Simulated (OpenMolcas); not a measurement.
**Multiconfigurational calculation for Co⁴⁺**

System: Co⁴⁺, among 2 point charges of −2.5 e at 1.7 Å, linear (D∞h), whose field is part of the energies.
Method: state-averaged SS-CASPT2, IPEA shift 0.25, imaginary shift 0.1 hartree, closed shells 3s 3p correlated, active space 5 electrons in the shell 3d, basis ANO-RCC-VDZP, DKH2 scalar Hamiltonian, spin-orbit coupling by RASSI with atomic mean-field integrals (OpenMolcas).

### The program's output (extracts)
```
--- CASPT2 ---
Orbital specifications:
      -----------------------

      Symmetry species                           1   2
                                                ag  au
      Frozen orbitals                            2   3
      Inactive orbitals                          1   3
      Active orbitals                            5   0
      Secondary orbitals                         7  13
      Deleted orbitals                           0   0
      Number of basis functions                 15  19
Type of calculation                        SS-CASPT2
      Fock operator                              state-specific
      IPEA shift                                 0.25
      Real shift                                 0.00
      Imaginary shift                            0.10
      The input orbitals will be transformed to quasi-canonical
Reference energy:       -1394.2720189343
      E2 (Non-variational):      -0.2494552806
      Shift correction:          -0.0000476475
      E2 (Variational):          -0.2495029281
      Total energy:           -1394.5215218624
      Residual norm:              0.0000004021
      Reference weight:           0.96857
      Contributions to the CASPT2 correlation energy
      Active & Virtual Only:         -0.0457692838
      One Inactive Excited:          -0.1315054992
      Two Inactive Excited:          -0.0721804976
::    CASPT2 Root  1     Total energy:  -1394.52152186
--- CASPT2 ---
Orbital specifications:
      -----------------------

      Symmetry species                           1   2
                                                ag  au
      Frozen orbitals                            2   3
      Inactive orbitals                          1   3
      Active orbitals                            5   0
      Secondary orbitals                         7  13
      Deleted orbitals                           0   0
      Number of basis functions                 15  19
Type of calculation                        SS-CASPT2
      Fock operator                              state-specific
      IPEA shift                                 0.25
      Real shift                                 0.00
      Imaginary shift                            0.10
      The input orbitals will be transformed to quasi-canonical
Reference energy:       -1394.1071481293
      E2 (Non-variational):      -0.2617038409
      Shift correction:          -0.0000542030
      E2 (Variational):          -0.2617580439
      Total energy:           -1394.3689061731
      Residual norm:              0.0000003105
      Reference weight:           0.96644
      Contributions to the CASPT2 correlation energy
      Active & Virtual Only:         -0.0508427083
      One Inactive Excited:          -0.1367820415
      Two Inactive Excited:          -0.0740790911
Reference energy:       -1394.1071481293
      E2 (Non-variational):      -0.2616974982
      Shift correction:          -0.0000542008
      E2 (Variational):          -0.2617516990
      Total energy:           -1394.3688998283
      Residual norm:              0.0000003105
      Reference weight:           0.96645
      Contributions to the CASPT2 correlation energy
      Active & Virtual Only:         -0.0508427672
      One Inactive Excited:          -0.1367756462
      Two Inactive Excited:          -0.0740790848
::    CASPT2 Root  1     Total energy:  -1394.36890617
::    CASPT2 Root  2     Total energy:  -1394.36889983
::    CASPT2 Root  3     Total energy:  -1394.36234339
::    CASPT2 Root  4     Total energy:  -1394.36234339
::    CASPT2 Root  5     Total energy:  -1394.34935843
::    CASPT2 Root  6     Total energy:  -1394.34935844
::    CASPT2 Root  7     Total energy:  -1394.35130021
::    CASPT2 Root  8     Total energy:  -1394.35130021
::    CASPT2 Root  9     Total energy:  -1394.34424880
::    CASPT2 Root 10     Total energy:  -1394.34422861
::    CASPT2 Root 11     Total energy:  -1394.33699462
::    CASPT2 Root 12     Total energy:  -1394.32692874
::    CASPT2 Root 13     Total energy:  -1394.31851845
::    CASPT2 Root 14     Total energy:  -1394.31851924
::    CASPT2 Root 15     Total energy:  -1394.30828781
::    CASPT2 Root 16     Total energy:  -1394.27452219
::    CASPT2 Root 17     Total energy:  -1394.27452219
::    CASPT2 Root 18     Total energy:  -1394.22451595
::    CASPT2 Root 19     Total energy:  -1394.20240606
::    CASPT2 Root 20     Total energy:  -1394.20243341
::    CASPT2 Root 21     Total energy:  -1394.20290189
::    CASPT2 Root 22     Total energy:  -1394.20290189
::    CASPT2 Root 23     Total energy:  -1394.16614828
::    CASPT2 Root 24     Total energy:  -1394.16614528
--- CASPT2 ---
Orbital specifications:
      -----------------------

      Symmetry species                           1   2
                                                ag  au
      Frozen orbitals                            2   3
      Inactive orbitals                          1   3
      Active orbitals                            5   0
      Secondary orbitals                         7  13
      Deleted orbitals                           0   0
      Number of basis functions                 15  19
Type of calculation                        SS-CASPT2
      Fock operator                              state-specific
      IPEA shift                                 0.25
      Real shift                                 0.00
      Imaginary shift                            0.10
      The input orbitals will be transformed to quasi-canonical
Reference energy:       -1394.0157467844
      E2 (Non-variational):      -0.2616904619
      Shift correction:          -0.0000537800
      E2 (Variational):          -0.2617442418
      Total energy:           -1394.2774910262
      Residual norm:              0.0000003092
      Reference weight:           0.96645
      Contributions to the CASPT2 correlation energy
      Active & Virtual Only:         -0.0485479412
      One Inactive Excited:          -0.1448971258
      Two Inactive Excited:          -0.0682453949
Reference energy:       -1394.0157467843
      E2 (Non-variational):      -0.2616897712
      Shift correction:          -0.0000537766
      E2 (Variational):          -0.2617435477
      Total energy:           -1394.2774903321
      Residual norm:              0.0000003090
      Reference weight:           0.96645
      Contributions to the CASPT2 correlation energy
      Active & Virtual Only:         -0.0485474832
      One Inactive Excited:          -0.1448976984
      Two Inactive Excited:          -0.0682445895
::    CASPT2 Root  1     Total energy:  -1394.27749103
::    CASPT2 Root  2     Total energy:  -1394.27749033
::    CASPT2 Root  3     Total energy:  -1394.27412676
::    CASPT2 Root  4     Total energy:  -1394.27411183
::    CASPT2 Root  5     Total energy:  -1394.27411183
::    CASPT2 Root  6     Total energy:  -1394.27010154
::    CASPT2 Root  7     Total energy:  -1394.27004571
::    CASPT2 Root  8     Total energy:  -1394.26798354
::    CASPT2 Root  9     Total energy:  -1394.26798354
::    CASPT2 Root 10     Total energy:  -1394.26979435
::    CASPT2 Root 11     Total energy:  -1394.26979291
::    CASPT2 Root 12     Total energy:  -1394.25943673
::    CASPT2 Root 13     Total energy:  -1394.25943673
::    CASPT2 Root 14     Total energy:  -1394.26513109
::    CASPT2 Root 15     Total energy:  -1394.26510179
::    CASPT2 Root 16     Total energy:  -1394.26609791
::    CASPT2 Root 17     Total energy:  -1394.26598728
::    CASPT2 Root 18     Total energy:  -1394.26598728
::    CASPT2 Root 19     Total energy:  -1394.25550960
::    CASPT2 Root 20     Total energy:  -1394.25550699
::    CASPT2 Root 21     Total energy:  -1394.25169328
::    CASPT2 Root 22     Total energy:  -1394.25169328
::    CASPT2 Root 23     Total energy:  -1394.25235968
::    CASPT2 Root 24     Total energy:  -1394.24371281
::    CASPT2 Root 25     Total energy:  -1394.24371382
::    CASPT2 Root 26     Total energy:  -1394.24213772
::    CASPT2 Root 27     Total energy:  -1394.24215832
::    CASPT2 Root 28     Total energy:  -1394.23878986
::    CASPT2 Root 29     Total energy:  -1394.23878973
::    CASPT2 Root 30     Total energy:  -1394.23048636
```

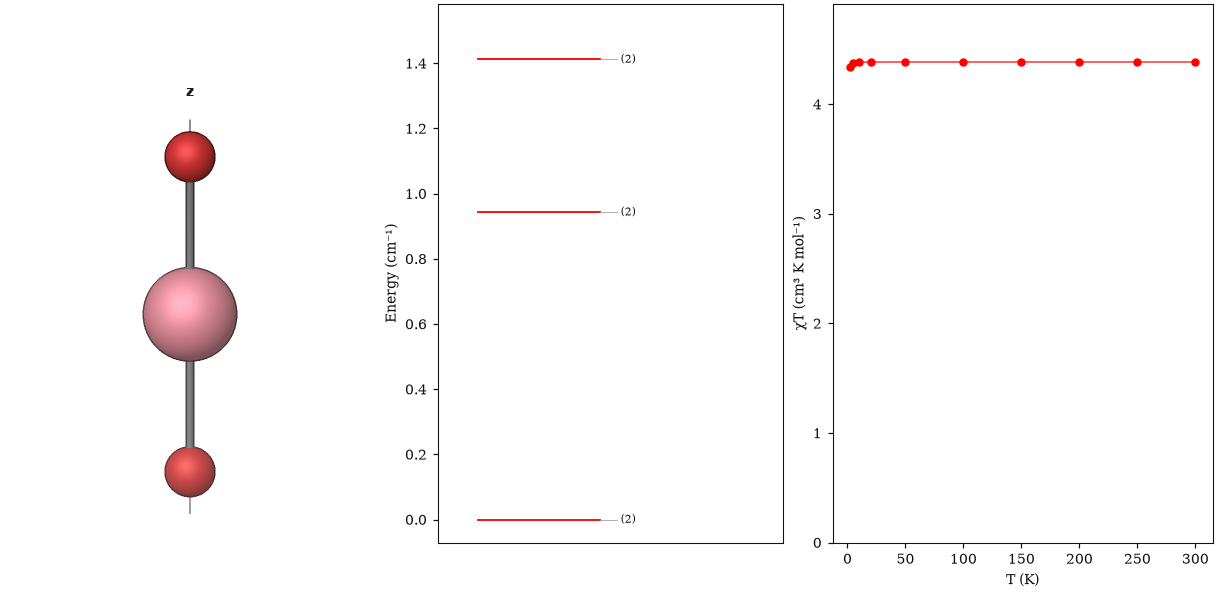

*Co⁴⁺ (3d⁵) among 2 point charges of −2.5 e at 1.7 Å, arranged as: linear (D∞h), with its levels and susceptibility. Labels give the representation in O, Td, D4 or D3 as the site allows (double group for half-integer spin) where it could be assigned and, in brackets, the degeneracy; spin-free states, where drawn, share the zero of the spin-orbit levels. Powder susceptibility by Van Vleck's formula.*

The ground level is a Kramers doublet, 100 % from states of spin multiplicity 6. Its principal g values are 0.00, 0.00 and 10.01, easy-axis. The next level lies at 0.94 cm⁻¹. χT is 4.34 cm³ K mol⁻¹ at 2 K and 4.38 at 300 K, an effective moment of 5.92 μB.

### Input file
```
&GATEWAY
Coord
1

Co 0.0 0.0 0.0
Basis=ANO-RCC-VDZP
Group=XYZ
NoMove
AngMom=0.0 0.0 0.0
AMFI
XField
1 Angstrom 0
0.000000 0.000000 1.700000 -2.500000
&SEWARD
&RASSCF
FileOrb=start.orb
Symmetry=1
Spin=6
nActEl=5 0 0
Inactive=3 6
Ras2=5 0
CIRoot=1 1 1
SDav=1
CIMx=300
Iter=120 100
PrWF=0.3
OrbListing=Nothing
MaxOrb=0
>>> COPY $Project.JobIph JOB001
&RASSCF
FileOrb=start.orb
Symmetry=1
Spin=4
nActEl=5 0 0
Inactive=3 6
Ras2=5 0
CIRoot=24 24 1
SDav=24
CIMx=300
Iter=120 100
PrWF=0.3
OrbListing=Nothing
MaxOrb=0
>>> COPY $Project.JobIph JOB002
&RASSCF
FileOrb=start.orb
Symmetry=1
Spin=2
nActEl=5 0 0
Inactive=3 6
Ras2=5 0
CIRoot=75 75 1
SDav=75
CIMx=300
Iter=120 100
PrWF=0.3
OrbListing=Nothing
MaxOrb=0
>>> COPY $Project.JobIph JOB003
&RASSI
NrOfJobIphs=3 1 24 75
1
1 2 3 4 5 6 7 8 9 10 11 12 13 14 15 16 17 18 19 20 21 22 23 24
1 2 3 4 5 6 7 8 9 10 11 12 13 14 15 16 17 18 19 20 21 22 23 24 25 26 27
28 29 30 31 32 33 34 35 36 37 38 39 40 41 42 43 44 45 46 47 48 49 50 51
52 53 54 55 56 57 58 59 60 61 62 63 64 65 66 67 68 69 70 71 72 73 74 75
IphNames
JOB001
JOB002
JOB003
EJob
SpinOrbit
DIPRint=1.0
SOCoupling=1000.0
Subsets=2
Property=9
'ANGMOM' 1 'ANGMOM' 2 'ANGMOM' 3 'MLTPL  1' 1 'MLTPL  1' 2 'MLTPL  1' 3
'AMFI' 1 'AMFI' 2 'AMFI' 3
SOProperty=3
'ANGMOM' 1 'ANGMOM' 2 'ANGMOM' 3
>>> COPY JOB001 $Project.JobIph
&CASPT2
Multistate=1 1
Frozen=2 3
IPEA=0.25
Imaginary=0.1
MaxIter=60
WThr=0.0 0.3 0.05
PrWF=0.5
NoMix
>>> COPY JOB002 $Project.JobIph
&CASPT2
Multistate=24 1 2 3 4 5 6 7 8 9 10 11 12 13 14 15 16 17 18 19 20 21 22
23 24
NoMult
Frozen=2 3
IPEA=0.25
Imaginary=0.1
MaxIter=60
WThr=0.0 0.3 0.05
PrWF=0.5
NoMix
>>> COPY JOB003 $Project.JobIph
&CASPT2
Multistate=75 1 2 3 4 5 6 7 8 9 10 11 12 13 14 15 16 17 18 19 20 21 22
23 24 25 26 27 28 29 30 31 32 33 34 35 36 37 38 39 40 41 42 43 44 45 46
47 48 49 50 51 52 53 54 55 56 57 58 59 60 61 62 63 64 65 66 67 68 69 70
71 72 73 74 75
NoMult
Frozen=2 3
IPEA=0.25
Imaginary=0.1
MaxIter=60
WThr=0.0 0.3 0.05
PrWF=0.5
NoMix
```

The file start.orb holds starting orbitals from an earlier step. A driver script formed the levels outside the program, from RASSI's spin-orbit matrix and the CASPT2 energies (for multi-state variants, the effective Hamiltonian), averaged over the components of each term or state. The log and the time are those of the CASPT2 step.

Command:
```bash
OMP_NUM_THREADS=1 MOLCAS_MEM=1689 MOLCAS_PROJECT=a pymolcas a.inp > a.log  # once for each step of the input, in one work folder
```

### Summary

| quantity | value |
| --- | --- |
| outcome | converged |
| energy of the lowest spin-free term | −1394.52152 hartree |
| energy of the lowest spin-orbit level | −1394.52178 hartree |
| CASPT2 correlation energy | −0.2495 hartree |
| largest spread among components of a term | 12.3 cm⁻¹ |
| lowest reference weight | 0.959 |
| hardware | 1 thread of Arm Neoverse V2, 112 GiB of memory available, shared host |
| wall time | 4.9 s |

### Remarks

Limits: point charges lack covalency, field too small at true ligand charges; small active space favours high spin, ground spin may be wrong.
